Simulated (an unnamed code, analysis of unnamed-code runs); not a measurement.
# Where V_Al puts its levels in the gap of AlAs (F-43m)

Aim: at which Fermi levels does V_Al in AlAs (F-43m) change its charge? The model is a cell of 54 host atoms with 1 Al taken out.

Program: the unnamed code. Level of theory: place-levels on PBE runs: charge-transition levels and formation energies with image-charge correction and potential alignment at the atomic sites; PAW set soft_1. Results are calculated unless marked as measured.

### 1. The starting structure

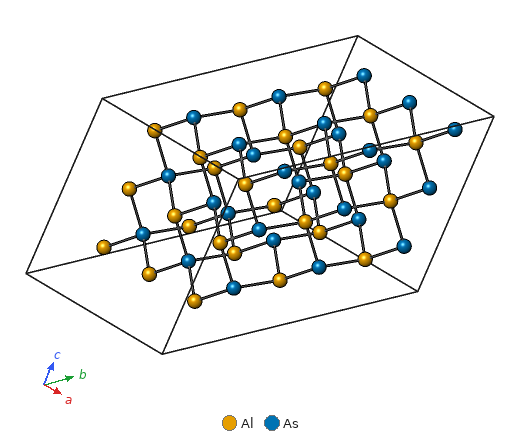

The starting structure, seen slightly off an axis (aluminium orange, arsenic blue).

The cell holds 53 atoms: 26 Al and 27 As. Cell: a = 12.150 Å, b = 12.150 Å, c = 12.150 Å, α = 60.0°, β = 60.0°, γ = 60.0°. It derives from AlAs (space group F-43m). Nearest the centre at fractional (0.333, 0.667, 0.667): As30 at 2.48 Å, As34 at 2.48 Å, As18 at 2.48 Å, As35 at 2.48 Å, Al50 at 4.05 Å, Al46 at 4.05 Å, Al23 at 4.05 Å, Al31 at 4.05 Å.

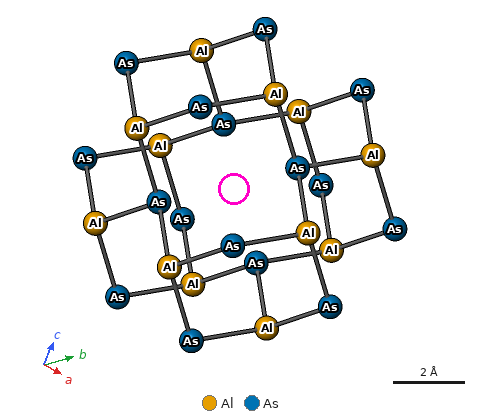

The atoms within 5 Å of the centre. A ring marks the centre wherever it is empty.

Coordinates:

```xyz
53
Lattice="0.0000 8.5915 8.5915 8.5915 0.0000 8.5915 8.5915 8.5915 0.0000" Properties=species:S:1:pos:R:3 pbc="T T T"
Al    0.0000    0.0000    0.0000
As    1.4319    1.4319    1.4319
Al    2.8638    2.8638    0.0000
As    4.2957    4.2957    1.4319
Al    5.7276    5.7276    0.0000
As    7.1596    7.1596    1.4319
Al    2.8638    0.0000    2.8638
As    4.2957    1.4319    4.2957
Al    5.7276    2.8638    2.8638
As    7.1596    4.2957    4.2957
Al    8.5915    5.7276    2.8638
As   10.0234    7.1596    4.2957
Al    5.7276    0.0000    5.7276
As    7.1596    1.4319    7.1596
Al    8.5915    2.8638    5.7276
As   10.0234    4.2957    7.1596
Al   11.4553    5.7276    5.7276
As   12.8872    7.1596    7.1596
Al    0.0000    2.8638    2.8638
As    1.4319    4.2957    4.2957
Al    2.8638    5.7276    2.8638
As    4.2957    7.1596    4.2957
Al    5.7276    8.5915    2.8638
As    7.1596   10.0234    4.2957
Al    2.8638    2.8638    5.7276
As    4.2957    4.2957    7.1596
Al    5.7276    5.7276    5.7276
As    7.1596    7.1596    7.1596
Al    8.5915    8.5915    5.7276
As   10.0234   10.0234    7.1596
Al    5.7276    2.8638    8.5915
As    7.1596    4.2957   10.0234
Al    8.5915    5.7276    8.5915
As   10.0234    7.1596   10.0234
As   12.8872   10.0234   10.0234
Al    0.0000    5.7276    5.7276
As    1.4319    7.1596    7.1596
Al    2.8638    8.5915    5.7276
As    4.2957   10.0234    7.1596
Al    5.7276   11.4553    5.7276
As    7.1596   12.8872    7.1596
Al    2.8638    5.7276    8.5915
As    4.2957    7.1596   10.0234
Al    5.7276    8.5915    8.5915
As    7.1596   10.0234   10.0234
Al    8.5915   11.4553    8.5915
As   10.0234   12.8872   10.0234
Al    5.7276    5.7276   11.4553
As    7.1596    7.1596   12.8872
Al    8.5915    8.5915   11.4553
As   10.0234   10.0234   12.8872
Al   11.4553   11.4553   11.4553
As   12.8872   12.8872   12.8872
```

Known beforehand: the electronic dielectric constant, 9.51, and the static one, 11.54, computed on the host (DFPT, PBEsol, on the r2SCAN cell), and a cell off the functional's own equilibrium shifts the ionic part.

The cell's shortest repeat is 12.2 Å.

### 2. Charge states

Levels follow from differences of total energies between charge states, each relaxed by itself.

Each atom starts 0.05 Å or so off its site in a random direction: a symmetric start keeps its symmetry, and would miss off-centre moves and Jahn–Teller distortions. Forces are taken at the zone centre alone. The cell holds 1 electron more than the neutral one, with a uniform background that keeps it neutral on the whole.

The sampling was tested on the host first: at the k-points planned (1x1x1 Gamma-centred) its energy lies 0.209 eV an atom from the dense-mesh value, so the final energies take a denser sampling.

One of the inputs; charge, spin and start change from state to state.

File qm1.relax_smeared/input.yaml:

```yaml
crystal:
  lattice:
    - [0.0, 2.86382453, 2.86382453]
    - [2.86382453, 0.0, 2.86382453]
    - [2.86382453, 2.86382453, 0.0]
  atoms:
    - { symbol: Al, position: [0.0, 0.0, 0.0] }
    - { symbol: As, position: [0.25, 0.25, 0.25] }
  supercell: [3, 3, 3]
  defects: [{ vacancy: 34 }]
total_charge: -1
basis:
  ecutwfc: 420
  xc_grid: 2
hamiltonian:
  xc: pbe
  pseudopotentials: { kind: paw, paw: { folder: soft_1 } }
kpoints:
  mp_grid: { grid: [1, 1, 1] }
scf:
  occupations: { method: fermi_dirac, width: 0.01 }
  max_iter: 100
output:
  forces: true
  charged_corrections: { epsilon: 9.51, static_epsilon: 11.54 }
relax:
  f_tol: 0.01
  max_steps: 80
  random_displacement: { amplitude: 0.05, seed: 8928 }
checkpoint:
  write: "../qm1.relax_smeared.run"
  compress: false
  write_wavefunctions: true
  write_every: 100000
```

The run is started by

```console
> dft run input.yaml --threads 4 --pin off --max-ram 7536MiB --backend cpu --events-out ev --progress --plain --runs-dir out
```

The relaxed structure is kept and the sampling changed to a 2×2×2 shifted mesh.

The run of this state that the levels use, under PBE:

File qm1.point/input.yaml:

```yaml
crystal:
  checkpoint: "../qm1.relax_smeared.run"
  host: checkpoint
total_charge: -1
basis:
  ecutwfc: 420
  xc_grid: 2
hamiltonian:
  xc: pbe
  pseudopotentials: { kind: paw, paw: { folder: soft_1 } }
kpoints:
  mp_grid: { grid: [2, 2, 2], shift: [0.5, 0.5, 0.5] }
scf:
  occupations: { method: fermi_dirac, width: 0.01 }
  max_iter: 100
output:
  forces: true
  eigenvalues: true
  charged_corrections:
    epsilon: 9.51
    static_epsilon: 11.54
    defect_position: [0.333333, 0.666667, 0.666667]
  eigenstates: { localisation: true }
  populations: true
  band_densities: [{ bands: [v1, v1] }, { bands: [c1, c1] }]
  write_density: true
  write_potential: true
  volumetric_format: npy
checkpoint:
  read: "../qm1.relax_smeared.run"
  write: "../qm1.point.run"
  compress: false
  write_wavefunctions: false
  write_every: 100000
```

Relaxations under PBE at the zone centre alone; times on 4 threads of Arm Neoverse V2, shared host:

| charge | moment (μB) | occupations | outcome | steps | largest displacement against the far atoms (Å) | time |
| --- | --- | --- | --- | --- | --- | --- |
| −1 | 0 | fermi-dirac | converged | 5 | 0.04 | 70 s |
| −1 | 2 | fermi-dirac | converged | 9 | 0.28 | 2.9 min |
| 0 | 1 | fermi-dirac | converged | 6 | 0.23 | 2.4 min |
| 0 | 3 | fermi-dirac | converged | 5 | 0.14 | 76 s |

Single points under PBE at a 2×2×2 shifted mesh; times on 4 threads of Arm Neoverse V2, shared host:

| charge | moment (μB) | occupations | outcome | time |
| --- | --- | --- | --- | --- |
| −1 | 0 | fermi-dirac | converged | 1.8 min |
| −1 | 2 | fermi-dirac | converged | 4.9 min |
| 0 | 1 | fermi-dirac | converged | 7.1 min |
| 0 | 3 | fermi-dirac | converged | 4.8 min |

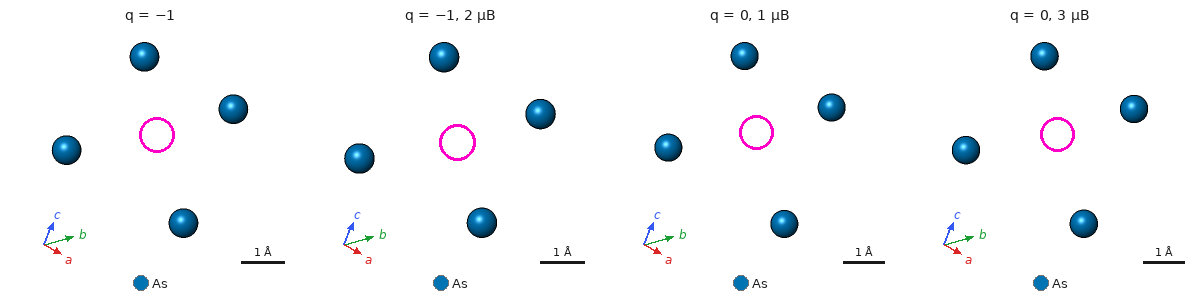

The structures near the centre after relaxation with PBE, by charge. A ring marks the centre wherever it is empty. Bonds to atoms that aren't drawn are left out.

Distances (Å) from the ideal centre to the nearest atoms after relaxation with PBE:

| charge | moment (μB) | 1. | 2. | 3. | 4. | 5. | 6. |
| --- | --- | --- | --- | --- | --- | --- | --- |
| −1 | 0 | As 2.48 | As 2.48 | As 2.49 | As 2.50 | Al 4.01 | Al 4.01 |
| −1 | 2 | As 2.21 | As 2.64 | As 2.64 | As 2.64 | Al 3.94 | Al 3.94 |
| 0 | 1 | As 2.58 | As 2.58 | As 2.58 | As 2.71 | Al 4.04 | Al 4.04 |
| 0 | 3 | As 2.61 | As 2.61 | As 2.61 | As 2.63 | Al 4.04 | Al 4.04 |

### 3. place-levels, PBE

A charged cell interacts with its images and the background, and its potential has another zero than the host's. place-levels removes the first by a point-charge model, screened by the static dielectric constant since the ions have relaxed around the charge, and the second by comparing potentials at atoms far from the defect.

The host is a run of the defect-free crystal in the same cutoffs, grids and k-points, so that basis and sampling errors cancel in part in the differences. The host is run in a cell of 2 atoms on a matching mesh. Its band edges are searched through the zone by a band path, so the gap is smaller than, or equal to, that on the mesh. Chemical potentials are energies per atom of Al (fcc), run with the same functional and cutoff.

File levels.point.yaml:

```yaml
host:
  run: host.point.run
states: [qm1.point.run, qm1_M2.point.run, q0_M1.point.run, q0_M3.point.run]
geometry_from:
  qm1.point.run: qm1.relax_smeared.run
  qm1_M2.point.run: qm1_M2.relax_smeared.run
  q0_M1.point.run: q0_M1.relax_smeared.run
  q0_M3.point.run: q0_M3.relax_smeared.run
chemical_potentials:
  Al:
    energy: -537.508808
    dataset: <sha256 of the dataset>
epsilon: 9.51
static_epsilon: 11.54
vertical:
  - { from: qm1.point.run, to: qm1.point_neutral.run }
  - { from: qm1_M2.point.run, to: qm1_M2.point_neutral.run }
```

The run is started by

```console
> dft place-levels levels.point.yaml -- --threads 4 --pin off --max-ram 7536MiB
```

Numbers of over 12 decimals in the logs are rounded to 6 here.

The log of the run:

```text
[... repeated set-up lines and file paths are left out, and long positions are rounded to six places ...]
(0/-1) 0.408 eV above the valence edge, 1.097 eV under the conduction edge
formation energy of charge 0: +4.115 eV with the Fermi level at the valence edge
formation energy of charge -1: +4.523 eV with the Fermi level at the valence edge
vertical -1 to 0: no energy, since no alignment is typed
  the change from vertical[0].from (qm1.point.run) to vertical[0].to (qm1.point_neutral.run): by its potential at epsilon 9.51 it stands at 0.413 0.745 0.746, with an rms radius of about 2.9 Å (1.7 1.7 1.7 Å across the planes of the cell's vectors); [...]
vertical -1 to 0: no energy, since no alignment is typed
  the change from vertical[1].from (qm1_M2.point.run) to vertical[1].to (qm1_M2.point_neutral.run): by its potential at epsilon 9.51 it stands at 0.421 0.751 0.748, with an rms radius of about 2.8 Å (1.7 1.8 1.5 Å across the planes of the cell's vectors); [...]
  edges by pbe, gap 1.504 eV; the host is sampled to repeats of 24.30 Å
  the defect's cells are sampled to repeats of 24.30 Å, like sampling
  charge 0: +0.000 eV for its dipole among its images, +0.000 omitted
  states[2] (q0_M1.point.run): levels filled in part (TS 0.005 eV): its energy is of no whole electron's
  charge -1: -145107.0882 eV with its correction of +0.359 eV, at epsilon 11.54, aligned at sites: -0.1925 eV, mean over 19 atomic sites at or beyond 6.08 Å from the defect at [0.3333, 0.6667, 0.6667], with +0.000000 for the charge's moments and without [...]
  charge 0: states[3] (q0_M3.point.run) stands 0.190 eV higher, with a moment of 3.00 μB against 1.00
  charge -1: states[0] (qm1.point.run) stands 0.007 eV higher, with a moment of 0.00 μB against 2.00
  states[0] (qm1.point.run): levels filled in part (TS 0.019 eV): its energy is of no whole electron's
  of states[2] (q0_M1.point.run): its alignment with the host at atomic sites is doubtful: the mean over the far sites moves by -0.0718 eV from their farther parts to their nearer, more than 0.05 eV. [...]
  of states[1] (qm1_M2.point.run): it parts from the run at its places by a charge that spreads by about 1.8 Å along one vector (1.7 Å or more is wide), by its potential at epsilon 9.51, taken for that of held ions (one typed too small widens it), where the [...]
  of states[3] (q0_M3.point.run): its moments are held at its close (magnetization.spin_locking), by a field of 0.068 eV a Bohr magneton, and its energy and levels are of the state that this holds: a run that lets them go can end lower
  of states[0] (qm1.point.run): how wide its charge is, is not read beside other atoms or cores, and a band state would take no correction. [...]
  vertical[0].from (qm1.point.run): levels filled in part (TS 0.019 eV): its energy is of no whole electron's
  vertical[0].to (qm1.point_neutral.run): levels filled in part (TS 0.007 eV): its energy is of no whole electron's
  of vertical[0].to (qm1.point_neutral.run): its moments are held at its close (magnetization.spin_locking), by a field of 0.041 eV a Bohr magneton, and its energy and levels are of the state that this holds: a run that lets them go can end lower
  of vertical[1].from (qm1_M2.point.run): it parts from the run at its places by a charge that spreads by about 1.8 Å along one vector (1.7 Å or more is wide), by its potential at epsilon 9.51, taken for that of held ions (one typed too small widens it), [...]
  vertical[1].to (qm1_M2.point_neutral.run): levels filled in part (TS 0.004 eV): its energy is of no whole electron's
  of vertical[1].to (qm1_M2.point_neutral.run): it set out from the moments of a save, which an earlier run chose (saved_moments_taken); [...]
```

It took 0.3 s on 4 threads of Arm Neoverse V2, shared host.

Levels between the charges placed, in eV above the valence top:

|  | gap (eV) | (0/−1) |
| --- | --- | --- |
| PBE | 1.50 | 0.41 |

Corrections by state:

| charge | moment (μB) | image terms and alignment (eV) | band filling (eV) | ε used | over the lowest of its charge, as the program ranks them, band filling apart (eV) |
| --- | --- | --- | --- | --- | --- |
| 0 | 1.0 | 0.000 | - | - | 0.000 |
| −1 | 2.0 | 0.359 | - | 11.54 | 0.000 |
| 0 | 3.0 | 0.000 | - | - | 0.190 |
| −1 | 0.0 | 0.370 | - | 11.54 | 0.007 |

The charged structures listed were also run neutral, and place-levels reads from each pair, by the potential or the spins, how wide the charge is by which they differ; that can be the carrier of either run.

| charge | rms radius (Å) | spread where it is widest against the cell (Å) | wide from (Å) | reading |
| --- | --- | --- | --- | --- |
| −1 | 2.8 | 1.79 | 1.72 | wide |

The neutral runs of these pairs need not share the spin of the lowest neutral state, and very wide values only mean spread over the cell.

From the program's caveats on the states, each cut to its opening words:

- charge 0 (1 μB): its alignment with the host at atomic sites is doubtful: the mean over the far sites moves by -0.0718 eV from their farther parts to their nearer, more than [...]
- charge 0 (1 μB): its moments are held at its close (magnetization.spin_locking), by a field of 0.038 eV a Bohr magneton, and its energy and levels are of the state that this [...]
- charge −1 (2 μB): it parts from the run at its places by a charge that spreads by about 1.8 Å along one vector (1.7 Å or more is wide), by its potential at epsilon 9.51, taken [...]
- charge 0 (3 μB): its moments are held at its close (magnetization.spin_locking), by a field of 0.068 eV a Bohr magneton, and its energy and levels are of the state that this [...]
- charge −1: how wide its charge is, is not read beside other atoms or cores, and a band state would take no correction

Chemical potentials of the elements' reference phases, run alike. Formation energy by charge state (elemental references; gap 1.50 eV):

| charge | at valence top (eV) | at conduction bottom (eV) | correction included (eV) |
| --- | --- | --- | --- |
| 0 | 4.12 | 4.12 | 0.00 |
| −1 | 4.52 | 3.02 | 0.36 |

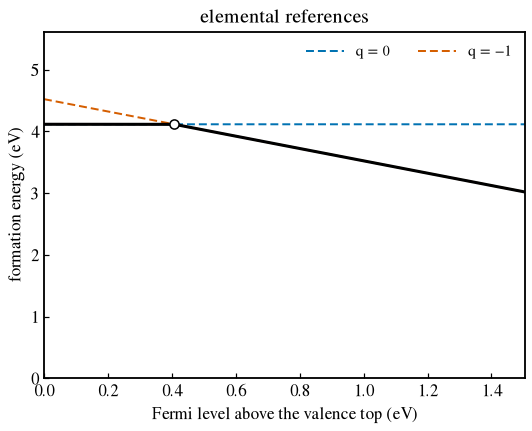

Formation energy against Fermi level; the thick line follows the lowest charge state and circles mark the transition levels.

The charge transition levels (eV, zero at the valence-band top of the host):

|  | conduction bottom | valence top |
| --- | --- | --- |
| V_Al | 1.50 | 0.00 |

|  | level | energy (eV) |
| --- | --- | --- |
| V_Al | (0/−1) | 0.41 |

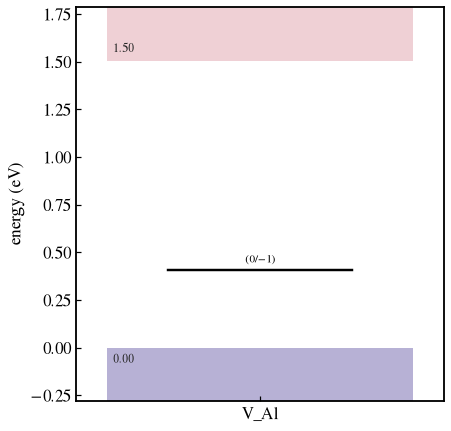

Charge transition levels. Shaded: valence and conduction bands.

### 4. Summary of results

* gap of the host: 1.50 eV (PBE)
* level (0/minus 1): 0.41 eV above the valence top
* lowest of the charges placed, just above the valence top (0.02 eV): 0
* lowest of the charges placed, just below the conduction bottom (0.02 eV): −1
* lowest formation energy at mid-gap of the charges run, elemental references: 3.77 eV
* standing of these levels: doubtful, see below

**Reading.** Of the charges placed (−1 and 0), the lowest changes at 0.41 eV (0/−1) above the valence top, in a gap of 1.50 eV. A neutral run at a charged structure lies 0.07 eV below the neutral state placed. Unless it holds a band carrier, charge 0 isn't at its lowest here, and with that energy the steps would read (0/−1) 0.47 eV, which can change which charges are lowest. Charges above 0 and below −1 were not placed, so these runs say nothing of levels that involve them. States placed: 0 at 1 μB and 3 μB; −1 at 2 μB and 0 μB. Other spin states or structures, where not listed, weren't placed. The program doubts the alignment of potentials for at least one state, a sign that the cell is small. Keep in mind: PBE makes the gap too small and tends to spread out bound carriers; force components of up to 0.28 eV/Å remain in a run at the final settings.

[Logs are printed without paths, hosts, clocks, repeated set-up lines and the standing remarks that a program may print on its own settings, such as how far it seeks lower states.]

[Hosts, paths, dates, database ids (printed as entryN), source tags and the programs' standing remarks are cut or masked in the printed files.]

[Where a table of states has a column of steps, it counts the stored structures, which are thinned; the runs took as many ionic steps or more.]

[A defect's name tells the site on which it was built; relaxed atoms can leave that site.]

[For some hosts the program warned that the k-mesh of the response run may be too coarse for force constants and the static dielectric constant; such warnings are not shown here.]
